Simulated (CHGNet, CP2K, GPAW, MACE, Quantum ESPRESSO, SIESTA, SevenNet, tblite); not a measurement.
**Zhiqinite (Fddd), TiSi2 (72 atoms) in CP2K**

How do the settings of CP2K change the result for Zhiqinite (Fddd), TiSi2 (72 atoms)? A plane-wave run serves as the yardstick.

Program: CP2K 2026.2. Level of theory: the method is named at each step. Results are calculated unless marked as measured.

The database entry behind the starting cell is an old determination (1939), so it need not match the best structure at ambient conditions.

## 1. The structure

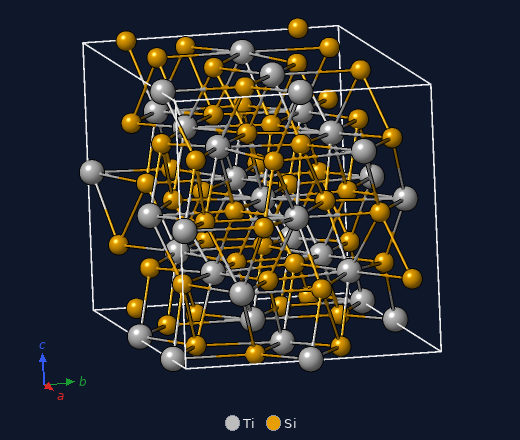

The cell as given, slightly off an axis (titanium light grey, silicon orange). Bonds to atoms that aren't drawn are left out. Some periodic images of atoms are drawn too.

The cell holds 72 atoms: 24 Ti and 48 Si. Its edges and angles: a = 14.319 Å, b = 8.236 Å, c = 8.523 Å, α = 90.0°, β = 90.0°, γ = 90.0°. It derives from TiSi2 (Fddd), repeated 3×1×1. TiSi2, space group Fddd, structure from the Crystallography Open Database, 3 x 1 x 1 conventional cells; every coordinate displaced by a Gaussian of 0.06 Å. Then every atom was moved at random, 0.02 Å r.m.s. a Cartesian component.

The yardstick, on the same geometry:

```
method                 : Kohn-Sham DFT, PBE, SSSP efficiency 1.3.0 pseudopotentials, plane waves (Quantum ESPRESSO 7.5); sssp-pbe-1.3.0-efficiency, cutoffs 45/360 Ry, Γ point
r.m.s. force component : 0.7773 eV/Å
longest force          : 2.919 eV/Å
pressure               : 4.218 GPa
time                   : 2.4 min on 4 MPI ranks of Arm Neoverse V2, shared host
CPU time               : 9.4 min
```

## 2. PBE, DZVP-MOLOPT-SR, 800/50 Ry, diagonalisation

Method: Kohn-Sham DFT, PBE, GTH-PBE pseudopotentials, Gaussian and plane waves, DZVP-MOLOPT-SR-GTH, diagonalisation.

input.inp reads:

```
&GLOBAL
  PROJECT cell
  RUN_TYPE ENERGY_FORCE
  PRINT_LEVEL LOW
&END GLOBAL
&FORCE_EVAL
  METHOD QS
  STRESS_TENSOR ANALYTICAL
  &DFT
    BASIS_SET_FILE_NAME BASIS_MOLOPT
    POTENTIAL_FILE_NAME GTH_POTENTIALS
    &MGRID
      CUTOFF 800
      REL_CUTOFF 50
      NGRIDS 5
    &END MGRID
    &QS
      EPS_DEFAULT 1.0E-12
    &END QS
    &SCF
      SCF_GUESS ATOMIC
      EPS_SCF 5.0E-06
      MAX_SCF 200
      ADDED_MOS 42
      &DIAGONALIZATION
        ALGORITHM STANDARD
      &END DIAGONALIZATION
      &SMEAR ON
        METHOD FERMI_DIRAC
        ELECTRONIC_TEMPERATURE [K] 580
      &END SMEAR
      &MIXING
        METHOD BROYDEN_MIXING
        ALPHA 0.15
        NBROYDEN 12
      &END MIXING
      &PRINT
        &RESTART OFF
        &END RESTART
      &END PRINT
    &END SCF
    &XC
      &XC_FUNCTIONAL PBE
      &END XC_FUNCTIONAL
    &END XC
    &PRINT
      &MULLIKEN ON
      &END MULLIKEN
      &HIRSHFELD ON
        SHAPE_FUNCTION DENSITY
      &END HIRSHFELD
      &MO ON
        EIGENVALUES T
        OCCUPATION_NUMBERS T
        MO_INDEX_RANGE 229 252
        &EACH
          QS_SCF 0
        &END EACH
        ADD_LAST NUMERIC
      &END MO
    &END PRINT
  &END DFT
  &SUBSYS
    &CELL
      A 14.31900 0.00000 0.00000
      B 0.00000 8.23600 0.00000
      C 0.00000 0.00000 8.52300
    &END CELL
    &TOPOLOGY
      COORD_FILE_NAME structure.xyz
      COORD_FILE_FORMAT XYZ
    &END TOPOLOGY
    &KIND Ti
      BASIS_SET DZVP-MOLOPT-SR-GTH-q12
      POTENTIAL GTH-PBE-q12
    &END KIND
    &KIND Si
      BASIS_SET DZVP-MOLOPT-SR-GTH-q4
      POTENTIAL GTH-PBE-q4
    &END KIND
  &END SUBSYS
  &PRINT
    &FORCES ON
    &END FORCES
    &STRESS_TENSOR ON
    &END STRESS_TENSOR
  &END PRINT
&END FORCE_EVAL
```

structure.xyz reads:

```xyz
72

Ti 3.51746 2.04879 2.18589
Ti 1.27124 6.17667 2.04680
Ti 1.19793 2.01906 6.34887
Ti 3.61812 6.20904 6.40350
Ti 2.34803 8.19153 0.05787
Ti 14.23838 4.04453 0.02617
Ti 0.01589 0.12296 4.38696
Ti 2.38941 4.22581 4.23346
Si 3.62915 4.80167 2.21291
Si 1.17387 3.47246 2.16118
Si 1.17702 4.80447 6.35611
Si 3.49928 3.39661 6.46810
Si 2.40846 5.54135 0.07730
Si 0.08362 6.91602 0.01492
Si 0.07990 5.44185 4.32900
Si 2.44024 6.93199 4.26516
Si 3.66280 0.71439 6.39055
Si 1.23845 7.56378 6.39259
Si 1.16385 0.65946 2.18905
Si 3.46405 7.62365 2.12785
Si 2.31681 1.39748 4.25085
Si 14.30139 2.68732 4.31988
Si 0.12529 1.36668 8.50536
Si 2.39671 2.80864 0.00136
Ti 8.31275 2.21145 2.12504
Ti 5.92649 6.18705 2.11652
Ti 5.83542 1.99072 6.45506
Ti 8.41098 6.17346 6.34495
Ti 7.14375 0.01746 0.08872
Ti 4.67386 4.16643 0.03886
Ti 4.68317 8.18016 4.32551
Ti 7.26417 4.13217 4.22715
Si 8.47484 4.81930 2.27343
Si 6.04018 3.43276 2.08473
Si 5.99794 4.74410 6.38202
Si 8.29872 3.48185 6.49504
Si 7.13229 5.41196 8.43547
Si 4.79543 6.95151 0.01764
Si 4.80689 5.46080 4.26977
Si 7.11268 6.87994 4.27863
Si 8.48014 0.68589 6.36583
Si 5.95355 7.55307 6.36472
Si 5.93322 0.67263 2.07373
Si 8.37418 7.71063 2.10808
Si 7.10265 1.25311 4.35568
Si 4.79486 2.69120 4.22826
Si 4.65368 1.42137 0.03494
Si 7.10366 2.73921 8.47774
Ti 13.08270 2.13980 2.09206
Ti 10.67968 6.11367 2.23337
Ti 10.71033 2.04508 6.46333
Ti 13.12551 6.24050 6.37000
Ti 11.92200 0.08705 8.51737
Ti 9.58900 4.10301 8.48857
Ti 9.60876 8.22315 4.26610
Ti 11.98858 4.21634 4.23372
[... 12 atom lines left out ...]
Si 12.03197 1.25912 4.29585
Si 9.59573 2.72282 4.23167
Si 9.62065 1.31216 0.04117
Si 11.97183 2.73229 8.49888
```

On the command line:

```bash
$ OMP_NUM_THREADS=1 mpirun -np 4 cp2k.psmp -i input.inp > output.txt
```

Numbers of over 12 decimals in the logs are rounded to 6 here.

Log:

```text
CP2K| version string:                                       CP2K version 2026.2
 CP2K| Input file name                                                 input.inp
 GLOBAL| Basis set file name                                        BASIS_MOLOPT
 GLOBAL| Potential file name                                      GTH_POTENTIALS
 GLOBAL| Run type                                                   ENERGY_FORCE
 GLOBAL| Total number of message passing processes                             4
 GLOBAL| Number of threads for this process                                    1
 TOTAL NUMBERS AND MAXIMUM NUMBERS
  Total number of            - Atomic kinds:                                   2
                             - Atoms:                                         72
                             - Shell sets:                                    72
                             - Shells:                                       432
                             - Primitive Cartesian functions:                336
                             - Cartesian basis functions:                   1416
                             - Spherical basis functions:                   1248
  Maximum angular momentum of- Orbital basis functions:                        3
                             - Local part of the GTH pseudopotential:          2
                             - Non-local part of the GTH pseudopotential:      3
 SCF PARAMETERS         Density guess:                                    ATOMIC
                        max_scf:                                             200
                        eps_scf:                                        5.00E-06
                        added MOs                                        42    0
                        Mixing method:                            BROYDEN_MIXING
                                                charge density mixing in g-space
                        Smear method:                                FERMI_DIRAC
                        Electronic temperature [K]:                        580.0
                        Electronic temperature [a.u.]:                  1.84E-03
                        Accuracy threshold:                             1.00E-10
 Extrapolation method: initial_guess
 Number of electrons:                                                        480
 Number of occupied orbitals:                                                240
 Number of molecular orbitals:                                               282
 Number of orbital functions:                                               1248
 Number of independent orbital functions:                                   1248
 SCF WAVEFUNCTION OPTIMIZATION
  Step     Update method      Convergence         Total energy    Change
     1 NoMix/Diag. 0.15E+00     1.93565706     -1604.5568898057 -1.60E+03
     2 Broy./Diag. 0.15E+00     0.06238225     -1592.1944156383  1.24E+01
     3 Broy./Diag. 0.15E+00     0.05140058     -1595.9929938574 -3.80E+00
     4 Broy./Diag. 0.15E+00     0.03515744     -1595.0770274712  9.16E-01
[...]
14 Broy./Diag. 0.15E+00     0.00003829     -1586.9414091826 -6.67E-04
    15 Broy./Diag. 0.15E+00     0.00000492     -1586.9409183570  4.91E-04
  *** SCF run converged in    15 steps ***
  Electronic density on regular grids:       -479.9999999999        0.0000000001
  Core density on regular grids:              479.9999999995       -0.0000000005
  Total charge density on r-space grids:       -0.0000000004
  Total charge density g-space grids:          -0.0000000004
  Overlap energy of the core charge distribution:               1.459e-11
  Self energy of the core charge distribution:              -3057.961532
  Core Hamiltonian energy:                                    761.759464
  Hartree energy:                                             946.789625
  Exchange-correlation energy:                               -237.522348
  Electronic entropic energy:                                  -0.00612729
  Fermi energy:                                                 0.411629
  Total energy:                                             -1586.940918
  Total energy (extrapolated to T->0):                      -1586.937855
 MO| EIGENVALUES AND OCCUPATION NUMBERS
 MO|
 MO|  Index      Eigenvalue [a.u.]        Eigenvalue [eV]             Occupation
 MO|    229               0.371058              10.096998               2.000000
 MO|    230               0.372820              10.144937               2.000000
 MO|    231               0.374230              10.183321               2.000000
[...]
MO|    251               0.433764              11.803327               0.000012
 MO|    252               0.436144              11.868089               0.000003
 MO| Sum:                                                             480.000000
 MO| E(Fermi):            0.411629 a.u.         11.200989 eV
 !-----------------------------------------------------------------------------!
                     Mulliken Population Analysis
 #  Atom  Element  Kind  Atomic population                           Net charge
       1     Ti       1         12.012491                             -0.012491
       2     Ti       1         12.032103                             -0.032103
       3     Ti       1         12.033022                             -0.033022
[...]
71     Si       2          4.020026                             -0.020026
      72     Si       2          3.953626                              0.046374
 # Total charge                            480.000000                  0.000000
 !-----------------------------------------------------------------------------!
 !-----------------------------------------------------------------------------!
                           Hirshfeld Charges
  #Atom  Element  Kind  Ref Charge     Population                    Net charge
      1       Ti     1      12.000         12.011                        -0.011
      2       Ti     1      12.000         12.011                        -0.011
      3       Ti     1      12.000         12.015                        -0.015
[...]
71       Si     2       4.000          4.002                        -0.002
     72       Si     2       4.000          4.013                        -0.013
  Total Charge                                                           -0.000
 !-----------------------------------------------------------------------------!
 ENERGY| Total FORCE_EVAL ( QS ) energy [hartree]          -1586.940584
 FORCES| Atomic forces [hartree/bohr]
 FORCES|   Atom     x               y               z               |f|
 FORCES|      1  9.42789094E-03  8.21469189E-03 -9.97906162E-03   1.59983737E-02
 FORCES|      2 -3.48319394E-02  1.49783942E-03  4.48580062E-02   5.68132752E-02
 FORCES|      3  5.34350189E-03  1.43554866E-02  2.02063792E-02   2.53560795E-02
[...]
FORCES|     71 -2.13469250E-02  1.57805911E-02  5.16233873E-03   2.70438164E-02
 FORCES|     72 -6.43258265E-03  7.94317134E-03 -3.56305557E-03   1.08243917E-02
 FORCES| Sum    -1.23436475E-05  5.28611732E-05  1.97391029E-06
 FORCES| Total atomic force                                       5.43191089E-05
 STRESS| Analytical stress tensor [bar]
 STRESS|                        x                   y                   z
 STRESS|      x        9.74111555997E+04  -1.15114390782E+03  -3.58289551414E+03
 STRESS|      y       -1.15114390782E+03   4.54955581961E+04  -2.09518023707E+03
 STRESS|      z       -3.58289551414E+03  -2.09518023707E+03  -1.17697064055E+03
 STRESS| 1/3 Trace                                             4.72432477184E+04
```

Banners, paths, timers and routine set-up lines are dropped from the logs unmarked, and long logs keep their key lines alone; longer cuts are marked.

Numbers from this run, and their distance from the reference:

- r.m.s. force component: 0.7779 eV/Å
- r.m.s. difference of force components: 14.11 meV/Å
- longest difference of force vectors: 46.07 meV/Å
- force difference over r.m.s. force: 1.815 %
- slope of forces against the reference's: 1.001
- correlation of force components: 0.9998
- pressure: 4.724 GPa
- pressure difference: 0.506 GPa

Length of the force difference by element (eV/Å):

| element | atoms | mean | most |
| --- | --- | --- | --- |
| Si | 48 | 0.026 | 0.046 |
| Ti | 24 | 0.014 | 0.029 |

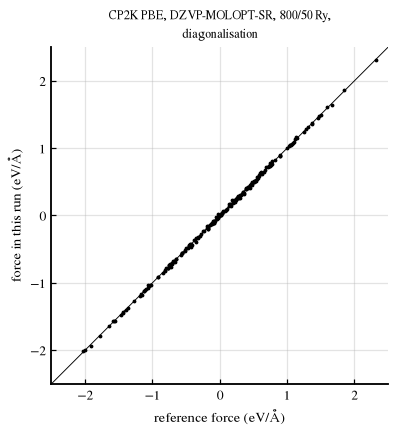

Force components against those of the reference; the line marks equality.

Local excerpt of 9 atoms (numbers count through the whole input) about Ti2, which bears the longest force; x, y, z are measured from there.

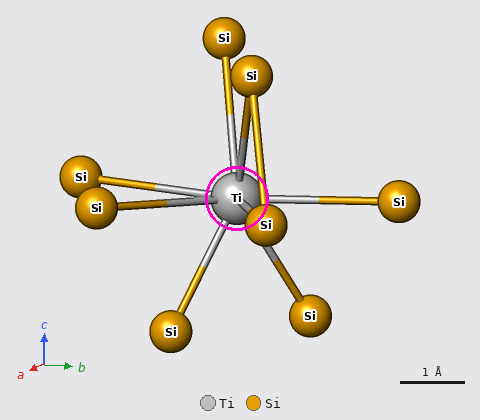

The atoms of the table, within 2.7 Å (arrows a, b, c point along x, y, z); some may hide others; the central atom is ringed.

```csv
atom,x,y,z,distance (Å),Hirshfeld charge (e),Fx,Fy,Fz (eV/Å)
Ti2,0.00,0.00,0.00,0.00,-0.01,-1.79,0.08,2.31
Si13,1.14,-0.64,-1.97,2.36,-0.01,0.42,-0.73,-1.28
Si14,-1.19,0.74,-2.03,2.47,0.00,-1.18,-0.39,-0.45
Si16,1.17,0.76,2.22,2.62,0.01,-0.49,-0.44,-0.09
Si20,2.19,1.45,0.08,2.63,0.00,1.15,-0.68,0.62
Si15,-1.19,-0.73,2.28,2.68,0.01,-0.34,0.64,-1.10
Si10,-0.10,-2.70,0.11,2.71,0.01,-0.01,-0.23,-0.10
Si19,-0.11,2.72,0.14,2.72,0.02,-0.19,0.41,-0.16
Si9,2.36,-1.38,0.17,2.73,-0.01,-0.12,0.27,-0.55
```

Forces lie 1.8 % from the reference's.

## 3. PBE, SZV-MOLOPT-SR, 800/50 Ry, diagonalisation

Method: Kohn-Sham DFT, PBE, GTH-PBE pseudopotentials, Gaussian and plane waves, SZV-MOLOPT-SR-GTH, diagonalisation.

input.inp, as its differences from that of step 2:

```diff
@@ -23,3 +23,3 @@
       MAX_SCF 200
-      ADDED_MOS 42
+      ADDED_MOS 36
       &DIAGONALIZATION
@@ -73,3 +73,3 @@
     &KIND Ti
-      BASIS_SET DZVP-MOLOPT-SR-GTH-q12
+      BASIS_SET SZV-MOLOPT-SR-GTH-q12
       POTENTIAL GTH-PBE-q12
@@ -77,3 +77,3 @@
     &KIND Si
-      BASIS_SET DZVP-MOLOPT-SR-GTH-q4
+      BASIS_SET SZV-MOLOPT-SR-GTH-q4
       POTENTIAL GTH-PBE-q4
```

structure.xyz is that of step 2.

On the command line:

```bash
$ OMP_NUM_THREADS=2 cp2k.psmp -i input.inp > output.txt
```

Log:

```text
CP2K| version string:                                       CP2K version 2026.2
 CP2K| Input file name                                                 input.inp
 GLOBAL| Basis set file name                                        BASIS_MOLOPT
 GLOBAL| Potential file name                                      GTH_POTENTIALS
 GLOBAL| Run type                                                   ENERGY_FORCE
 GLOBAL| Total number of message passing processes                             1
 GLOBAL| Number of threads for this process                                    2
[... lines left out ...]
                        Smear method:                                FERMI_DIRAC
[... lines left out ...]
 Number of electrons:                                                        480
[... lines left out ...]
  Step     Update method    Convergence         Total energy    Change
[... lines left out ...]
  *** SCF run converged in    16 steps ***
[... lines left out ...]
  Fermi energy:                                                 0.461039
  Total energy:                                             -1582.627646
  Total energy (extrapolated to T->0):                      -1582.624847
[... lines left out ...]
 MO| E(Fermi):            0.461039 a.u.         12.545505 eV
[... lines left out ...]
     72       Si     2       4.000          4.017                        -0.017
  Total Charge                                                           -0.000
 !-----------------------------------------------------------------------------!
 ENERGY| Total FORCE_EVAL ( QS ) energy [hartree]          -1582.627832
 FORCES| Atomic forces [hartree/bohr]
 FORCES|   Atom     x               y               z               |f|
 FORCES|      1  9.76644427E-03  1.12116593E-02 -7.12312523E-03   1.64870752E-02
 FORCES|      2 -3.58115590E-02 -1.83710314E-04  4.30464565E-02   5.59955260E-02
 FORCES|      3  8.58970805E-03  1.18185464E-02  1.67125951E-02   2.21984675E-02
[...]
FORCES|     71 -2.58961969E-02  2.54545307E-02  2.17801972E-03   3.63770521E-02
 FORCES|     72 -6.09172931E-03  5.09429960E-03 -3.26079306E-03   8.58451080E-03
 FORCES| Sum     5.18973639E-07  4.83762386E-05  7.46273187E-06
 FORCES| Total atomic force                                       4.89512223E-05
 STRESS| Analytical stress tensor [bar]
 STRESS|                        x                   y                   z
 STRESS|      x        2.81340791418E+05  -2.19611897405E+03  -5.64223075758E+03
 STRESS|      y       -2.19611897405E+03   1.86564706852E+05   1.18565435064E+03
 STRESS|      z       -5.64223075758E+03   1.18565435064E+03   8.20445884882E+04
 STRESS| 1/3 Trace                                             1.83316695586E+05
```

Hardware: 2 threads.

Compared with the plane-wave run:

- r.m.s. force component: 0.8745 eV/Å
- r.m.s. difference of force components: 206.1 meV/Å
- longest difference of force vectors: 808.7 meV/Å
- force difference over r.m.s. force: 26.52 %
- slope of forces against the reference's: 1.098
- correlation of force components: 0.9757
- pressure: 18.33 GPa
- pressure difference: 14.11 GPa

This is a coarse setting, run to see what it loses.

Against the first run (1.8 %), the force difference from the reference is 27 %, with 432 basis functions against 1248: the smaller basis costs accuracy.

(Part 1 of 2 ends here.)

[Also dropped from logs without a mark: logging warnings of Python, and SIESTA's first energy breakdown and zero terms.]

[Logs are printed without paths, hosts, clocks, repeated set-up lines and the standing remarks that a program may print on its own settings, such as how far it seeks lower states.]

[Hosts, paths, dates, database ids (printed as entryN), source tags and the programs' standing remarks are cut or masked in the printed files.]
